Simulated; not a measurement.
# CH3BrFGaO: a few steps of dynamics

Aim: follow CH3BrFGaO for 50 steps at constant energy (300 K) and see how far bonds stretch and how energy moves between motion and potential.

Computed with an electronic-structure code, Gaussian basis. Level: BLYP/6-31G*.

### 1 The geometry

The structure was relaxed beforehand with PBE0-D4 in a triple-zeta def2 set.

SMILES `[OH][Ga]([F])[CH2]Br`, 8 atoms, charge 0, spin multiplicity 1.

Atoms are counted from 1 here; the program's logs count them from 0.

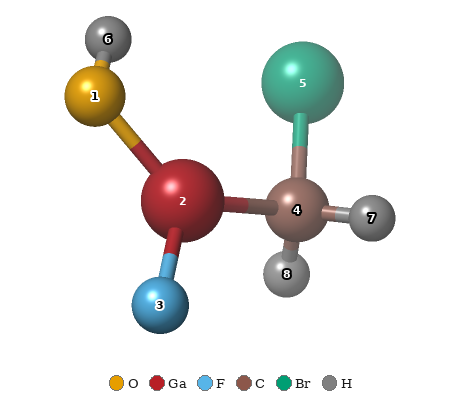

The geometry (oxygen amber, gallium red, fluorine blue, carbon brown, bromine teal, hydrogen grey); atoms are numbered from 1 in the order of the file.

### 2 Dynamics

Input file in.yaml:

```yaml
crystal:
  periodic: [false, false, false]
  atoms:
    - {symbol: O, position_ang: [-0.132437, 1.204596, 1.803039]}
    - {symbol: Ga, position_ang: [0.437908, -0.137240, 0.804137]}
    - {symbol: F, position_ang: [1.551239, -1.199853, 1.634353]}
    - {symbol: C, position_ang: [-0.039493, -0.525410, -1.056133]}
    - {symbol: Br, position_ang: [-1.284148, 0.818082, -1.708548]}
    - {symbol: H, position_ang: [-0.742874, 1.780435, 1.334637]}
    - {symbol: H, position_ang: [0.829586, -0.504667, -1.710937]}
    - {symbol: H, position_ang: [-0.527681, -1.492943, -1.156348]}
basis:
  gaussian: {orbitals: "6-31G*"}
hamiltonian: {xc: {name: BLYP}}
md: {timestep: 1 fs, n_steps: 50, ensemble: nve, temperature: 300, initial_velocities: maxwell_boltzmann, seed: 278}
```

Run with:

```bash
dft run in.yaml --threads 4 --pin off --events-out ev --progress --plain --max-ram 10444MiB
```

The log of the run:

```text
Functional definition: BLYP
  name "BLYP"
  cite "Becke, Phys. Rev. A 38, 3098 (1988) doi:10.1103/PhysRevA.38.3098"
  cite "Lee, Yang & Parr, Phys. Rev. B 37, 785 (1988) doi:10.1103/PhysRevB.37.785"
  parameter beta = 0.0042
  parameter a = 0.04918
  parameter b = 0.132
  parameter c = 0.2533
  parameter d = 0.349
  exchange = b88_x(beta = beta)
  correlation = lyp_c(a = a, b = b, c = c, d = d)
1308 factors; their error is unknown
mean field evaluation 1: about -128247.6829 eV, gradient 8.9e1 eV
mean field evaluation 2: about -128173.8466 eV, gradient 2.0e2 eV
mean field evaluation 4: about -128261.0244 eV, gradient 1.7e1 eV
mean field evaluation 8: about -128261.6654 eV, gradient 3.2e-1 eV
mean field evaluation 16: about -128261.6255 eV, gradient 1.5e-4 eV
mean field -128261.62547472 eV, -4713.5277973437 hartree, gradient 3.9e-5 eV, S^2 0.000000; 0 other end points of the search recorded, 0 dependent functions left out
the calculation of the forces begins
reference -128261.62584703 eV, -4713.5278110260 hartree; 46, 46 occupied and 75, 75 virtual orbitals, 1308 factors
md step     0: t =     0.00 fs  T =   300.0 K  F+E_penalty+E_count = -128261.62547472 eV  E_kin = 0.232668 eV  conserved = -128261.39280672 eV  (29 SCF iters)
these checks for a lower state are left out or cut short: starts, cluster_reference, orbital_swaps, neighbouring_geometries, increment
1308 factors; their error is unknown
mean field -128261.56559493 eV, -4713.5255968020 hartree, gradient 2.0e-5 eV, S^2 0.000000; 0 other end points of the search recorded, 0 dependent functions left out
the calculation of the forces begins
reference -128261.56596707 eV, -4713.5256104780 hartree; 46, 46 occupied and 75, 75 virtual orbitals, 1308 factors
md step     1: t =     1.00 fs  T =   232.1 K  F+E_penalty+E_count = -128261.56559493 eV  E_kin = 0.179996 eV  conserved = -128261.38559882 eV  (32 SCF iters)
these checks for a lower state are left out or cut short: starts, cluster_reference, orbital_swaps, neighbouring_geometries, increment
1308 factors; their error is unknown
mean field evaluation 32: about -128261.5319 eV, gradient 2.2e-5 eV
mean field -128261.53193121 eV, -4713.5243596832 hartree, gradient 2.2e-5 eV, S^2 0.000000; 0 other end points of the search recorded, 0 dependent functions left out
the calculation of the forces begins
reference -128261.53230330 eV, -4713.5243733572 hartree; 46, 46 occupied and 75, 75 virtual orbitals, 1308 factors
md step     2: t =     2.00 fs  T =   191.3 K  F+E_penalty+E_count = -128261.53193121 eV  E_kin = 0.148364 eV  conserved = -128261.38356736 eV  (32 SCF iters)
[... from here on, the SCF cycles and remarks between the steps are left out ...]
md step     3: t =     3.00 fs  T =   213.3 K  F+E_penalty+E_count = -128261.55428200 eV  E_kin = 0.165407 eV  conserved = -128261.38887545 eV  (32 SCF iters)
md step     4: t =     4.00 fs  T =   223.0 K  F+E_penalty+E_count = -128261.56237035 eV  E_kin = 0.172967 eV  conserved = -128261.38940338 eV  (32 SCF iters)
md step     5: t =     5.00 fs  T =   197.9 K  F+E_penalty+E_count = -128261.54062821 eV  E_kin = 0.153480 eV  conserved = -128261.38714833 eV  (33 SCF iters)
md step     6: t =     6.00 fs  T =   172.1 K  F+E_penalty+E_count = -128261.51966923 eV  E_kin = 0.133505 eV  conserved = -128261.38616387 eV  (32 SCF iters)
md step     7: t =     7.00 fs  T =   168.5 K  F+E_penalty+E_count = -128261.51711328 eV  E_kin = 0.130696 eV  conserved = -128261.38641708 eV  (32 SCF iters)
md step     8: t =     8.00 fs  T =   184.0 K  F+E_penalty+E_count = -128261.53040465 eV  E_kin = 0.142686 eV  conserved = -128261.38771864 eV  (33 SCF iters)
md step     9: t =     9.00 fs  T =   194.4 K  F+E_penalty+E_count = -128261.54008846 eV  E_kin = 0.150803 eV  conserved = -128261.38928532 eV  (32 SCF iters)
md step    10: t =    10.00 fs  T =   185.2 K  F+E_penalty+E_count = -128261.53038183 eV  E_kin = 0.143616 eV  conserved = -128261.38676588 eV  (32 SCF iters)
md step    11: t =    11.00 fs  T =   192.4 K  F+E_penalty+E_count = -128261.53537651 eV  E_kin = 0.149223 eV  conserved = -128261.38615382 eV  (33 SCF iters)
md step    12: t =    12.00 fs  T =   219.1 K  F+E_penalty+E_count = -128261.55987516 eV  E_kin = 0.169952 eV  conserved = -128261.38992273 eV  (32 SCF iters)
md step    13: t =    13.00 fs  T =   212.9 K  F+E_penalty+E_count = -128261.55395919 eV  E_kin = 0.165153 eV  conserved = -128261.38880605 eV  (32 SCF iters)
md step    14: t =    14.00 fs  T =   182.4 K  F+E_penalty+E_count = -128261.52707505 eV  E_kin = 0.141479 eV  conserved = -128261.38559649 eV  (32 SCF iters)
md step    15: t =    15.00 fs  T =   179.4 K  F+E_penalty+E_count = -128261.52390516 eV  E_kin = 0.139111 eV  conserved = -128261.38479380 eV  (32 SCF iters)
md step    16: t =    16.00 fs  T =   218.8 K  F+E_penalty+E_count = -128261.55667654 eV  E_kin = 0.169710 eV  conserved = -128261.38696676 eV  (31 SCF iters)
md step    17: t =    17.00 fs  T =   260.2 K  F+E_penalty+E_count = -128261.59220543 eV  E_kin = 0.201789 eV  conserved = -128261.39041684 eV  (32 SCF iters)
md step    18: t =    18.00 fs  T =   246.9 K  F+E_penalty+E_count = -128261.58203669 eV  E_kin = 0.191455 eV  conserved = -128261.39058126 eV  (32 SCF iters)
md step    19: t =    19.00 fs  T =   190.6 K  F+E_penalty+E_count = -128261.53242633 eV  E_kin = 0.147823 eV  conserved = -128261.38460341 eV  (32 SCF iters)
md step    20: t =    20.00 fs  T =   189.0 K  F+E_penalty+E_count = -128261.52969774 eV  E_kin = 0.146548 eV  conserved = -128261.38314997 eV  (32 SCF iters)
md step    21: t =    21.00 fs  T =   257.3 K  F+E_penalty+E_count = -128261.59043325 eV  E_kin = 0.199541 eV  conserved = -128261.39089217 eV  (33 SCF iters)
md step    22: t =    22.00 fs  T =   280.7 K  F+E_penalty+E_count = -128261.60991422 eV  E_kin = 0.217676 eV  conserved = -128261.39223780 eV  (32 SCF iters)
md step    23: t =    23.00 fs  T =   223.8 K  F+E_penalty+E_count = -128261.56048843 eV  E_kin = 0.173604 eV  conserved = -128261.38688465 eV  (32 SCF iters)
md step    24: t =    24.00 fs  T =   168.9 K  F+E_penalty+E_count = -128261.51446546 eV  E_kin = 0.131011 eV  conserved = -128261.38345458 eV  (34 SCF iters)
md step    25: t =    25.00 fs  T =   180.1 K  F+E_penalty+E_count = -128261.52424233 eV  E_kin = 0.139673 eV  conserved = -128261.38456941 eV  (33 SCF iters)
md step    26: t =    26.00 fs  T =   238.1 K  F+E_penalty+E_count = -128261.57341083 eV  E_kin = 0.184629 eV  conserved = -128261.38878166 eV  (32 SCF iters)
md step    27: t =    27.00 fs  T =   265.4 K  F+E_penalty+E_count = -128261.59814657 eV  E_kin = 0.205844 eV  conserved = -128261.39230219 eV  (33 SCF iters)
md step    28: t =    28.00 fs  T =   212.4 K  F+E_penalty+E_count = -128261.55335306 eV  E_kin = 0.164736 eV  conserved = -128261.38861724 eV  (33 SCF iters)
md step    29: t =    29.00 fs  T =   150.3 K  F+E_penalty+E_count = -128261.49866626 eV  E_kin = 0.116577 eV  conserved = -128261.38208890 eV  (34 SCF iters)
md step    30: t =    30.00 fs  T =   174.4 K  F+E_penalty+E_count = -128261.52144877 eV  E_kin = 0.135289 eV  conserved = -128261.38616005 eV  (33 SCF iters)
md step    31: t =    31.00 fs  T =   228.1 K  F+E_penalty+E_count = -128261.56872023 eV  E_kin = 0.176889 eV  conserved = -128261.39183102 eV  (33 SCF iters)
md step    32: t =    32.00 fs  T =   214.3 K  F+E_penalty+E_count = -128261.55649327 eV  E_kin = 0.166199 eV  conserved = -128261.39029404 eV  (32 SCF iters)
md step    33: t =    33.00 fs  T =   149.3 K  F+E_penalty+E_count = -128261.50124514 eV  E_kin = 0.115785 eV  conserved = -128261.38546003 eV  (33 SCF iters)
md step    34: t =    34.00 fs  T =   115.1 K  F+E_penalty+E_count = -128261.47266762 eV  E_kin = 0.089268 eV  conserved = -128261.38340007 eV  (32 SCF iters)
md step    35: t =    35.00 fs  T =   147.9 K  F+E_penalty+E_count = -128261.50102994 eV  E_kin = 0.114700 eV  conserved = -128261.38632973 eV  (33 SCF iters)
md step    36: t =    36.00 fs  T =   196.4 K  F+E_penalty+E_count = -128261.54307035 eV  E_kin = 0.152343 eV  conserved = -128261.39072766 eV  (32 SCF iters)
md step    37: t =    37.00 fs  T =   191.4 K  F+E_penalty+E_count = -128261.53805979 eV  E_kin = 0.148432 eV  conserved = -128261.38962817 eV  (33 SCF iters)
md step    38: t =    38.00 fs  T =   157.1 K  F+E_penalty+E_count = -128261.50613202 eV  E_kin = 0.121849 eV  conserved = -128261.38428287 eV  (32 SCF iters)
md step    39: t =    39.00 fs  T =   169.7 K  F+E_penalty+E_count = -128261.51801498 eV  E_kin = 0.131634 eV  conserved = -128261.38638117 eV  (31 SCF iters)
md step    40: t =    40.00 fs  T =   208.2 K  F+E_penalty+E_count = -128261.55091437 eV  E_kin = 0.161504 eV  conserved = -128261.38941084 eV  (33 SCF iters)
md step    41: t =    41.00 fs  T =   221.5 K  F+E_penalty+E_count = -128261.56006867 eV  E_kin = 0.171811 eV  conserved = -128261.38825760 eV  (33 SCF iters)
md step    42: t =    42.00 fs  T =   216.9 K  F+E_penalty+E_count = -128261.55539572 eV  E_kin = 0.168210 eV  conserved = -128261.38718583 eV  (33 SCF iters)
md step    43: t =    43.00 fs  T =   217.1 K  F+E_penalty+E_count = -128261.55462070 eV  E_kin = 0.168344 eV  conserved = -128261.38627718 eV  (32 SCF iters)
md step    44: t =    44.00 fs  T =   238.1 K  F+E_penalty+E_count = -128261.57107060 eV  E_kin = 0.184640 eV  conserved = -128261.38643013 eV  (33 SCF iters)
md step    45: t =    45.00 fs  T =   270.6 K  F+E_penalty+E_count = -128261.59902484 eV  E_kin = 0.209885 eV  conserved = -128261.38913968 eV  (32 SCF iters)
md step    46: t =    46.00 fs  T =   273.5 K  F+E_penalty+E_count = -128261.60170778 eV  E_kin = 0.212116 eV  conserved = -128261.38959129 eV  (32 SCF iters)
md step    47: t =    47.00 fs  T =   250.6 K  F+E_penalty+E_count = -128261.57926682 eV  E_kin = 0.194380 eV  conserved = -128261.38488634 eV  (32 SCF iters)
md step    48: t =    48.00 fs  T =   265.2 K  F+E_penalty+E_count = -128261.59194179 eV  E_kin = 0.205673 eV  conserved = -128261.38626887 eV  (32 SCF iters)
md step    49: t =    49.00 fs  T =   296.6 K  F+E_penalty+E_count = -128261.62117496 eV  E_kin = 0.230044 eV  conserved = -128261.39113142 eV  (32 SCF iters)
these checks for a lower state are left out or cut short: starts, cluster_reference, orbital_swaps, neighbouring_geometries, increment
1308 factors; their error is unknown
mean field -128261.60180757 eV, -4713.5269275918 hartree, gradient 2.1e-5 eV, S^2 0.000000; 0 other end points of the search recorded, 0 dependent functions left out
the calculation of the forces begins
reference -128261.60218166 eV, -4713.5269413394 hartree; 46, 46 occupied and 75, 75 virtual orbitals, 1308 factors
1308 factors; their error is unknown
mean field evaluation 416: about -128169.1948 eV, gradient 2.0e2 eV
mean field -128261.60180757 eV, -4713.5269275918 hartree, gradient 2.1e-5 eV, S^2 0.000000; 1 other end points of the search recorded, 0 dependent functions left out
the calculation of the forces begins
reference -128261.60218166 eV, -4713.5269413394 hartree; 46, 46 occupied and 75, 75 virtual orbitals, 1308 factors
md step    50: t =    50.00 fs  T =   274.4 K  F+E_penalty+E_count = -128261.60180757 eV  E_kin = 0.212792 eV  conserved = -128261.38901568 eV  (31 SCF iters)
Total energy: -128261.60218166 eV, -4713.5269413394 hartree
Atom 0 at    -0.122924     1.267731     1.777903 Å, force    -0.427792     0.627823    -0.495217 eV/Å
Atom 1 at     0.468504    -0.145833     0.832931 Å, force     0.066362    -0.364314    -0.872382 eV/Å
Atom 2 at     1.507175    -1.282584     1.704221 Å, force     0.015031    -0.059471     0.077249 eV/Å
Atom 3 at     0.068620    -0.449881    -1.174410 Å, force    -0.698039    -1.476506     1.450993 eV/Å
Atom 4 at    -1.324698     0.818096    -1.721798 Å, force    -0.303976     0.289701    -0.269499 eV/Å
Atom 5 at    -0.599308     1.828702     1.096156 Å, force     0.256687    -0.321679     0.658488 eV/Å
Atom 6 at     0.956868    -0.285277    -1.745096 Å, force     0.751738     0.212218    -0.648351 eV/Å
Atom 7 at    -0.309170    -1.510142    -1.333535 Å, force     0.339989     1.092228     0.098718 eV/Å
Dipole moment:    -0.073741    -0.014753    -0.503644 e Å
```

Run time: 82 s. Hardware: 4 threads of Arm Neoverse V1, shared host.

### 3 Frames and traces

Every 4 steps, with energies from the start:

```tsv
time (fs)	T (K)	potential (meV)	conserved (meV)	Ga2–C4 (Å)
0.0	300	0.0	0.00	1.959
4.0	223	63.1	3.40	1.940
8.0	184	95.1	5.09	1.932
12.0	219	65.6	2.88	1.933
16.0	219	68.8	5.84	1.944
20.0	189	95.8	9.66	1.966
24.0	169	111.0	9.35	1.987
28.0	212	72.1	4.19	2.010
32.0	214	69.0	2.51	2.032
36.0	196	82.4	2.08	2.049
40.0	208	74.6	3.40	2.065
44.0	238	54.4	6.38	2.076
48.0	265	33.5	6.54	2.074
```

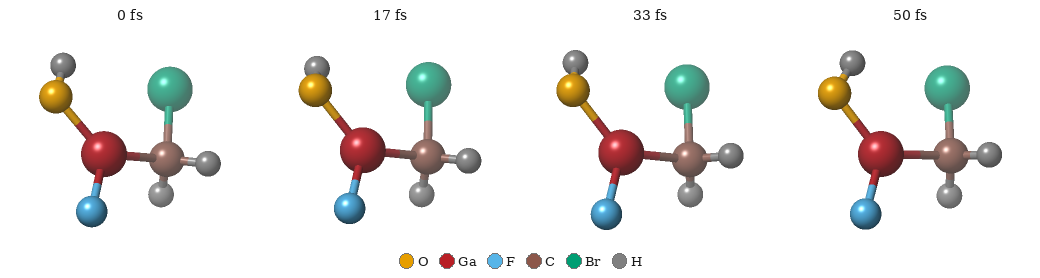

Four frames; sticks are those of the first frame.

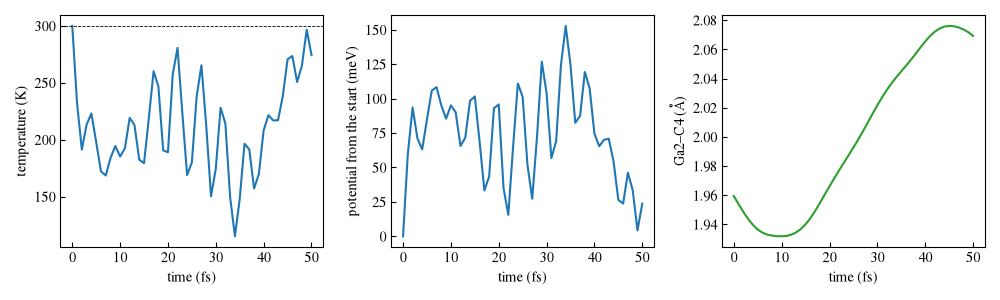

Temperature (the set value dashed), potential energy and the bond that swings most.

Positions (Å) and forces (eV/Å) at 50.0 fs:

```xyz
8

O    -0.123    1.268    1.778   -0.428    0.628   -0.495
Ga    0.469   -0.146    0.833    0.066   -0.364   -0.872
F     1.507   -1.283    1.704    0.015   -0.059    0.077
C     0.069   -0.450   -1.174   -0.698   -1.477    1.451
Br   -1.325    0.818   -1.722   -0.304    0.290   -0.269
H    -0.599    1.829    1.096    0.257   -0.322    0.658
H     0.957   -0.285   -1.745    0.752    0.212   -0.648
H    -0.309   -1.510   -1.334    0.340    1.092    0.099
```

### 4 Summary of results

| quantity | value |
| --- | --- |
| length | 50 steps of 1.0 fs |
| temperature, first and last frame | 300, 274 K |
| temperature, second half | mean 212 K, from 115 to 297 K |
| swing of the potential | 153 meV |
| largest change of the conserved energy | 10.72 meV |
| range of Ga2–C4 | 1.932 to 2.076 Å |

In words: The temperature starts at 300 K and ranges from 115 to 300 K; in so small a system it swings widely. The conserved energy moves by 10.72 meV, 7.0 % of the potential's swing. Ga2–C4 swings most, by 0.14 Å; no bond breaks. A run of 50 fs gives no averages.
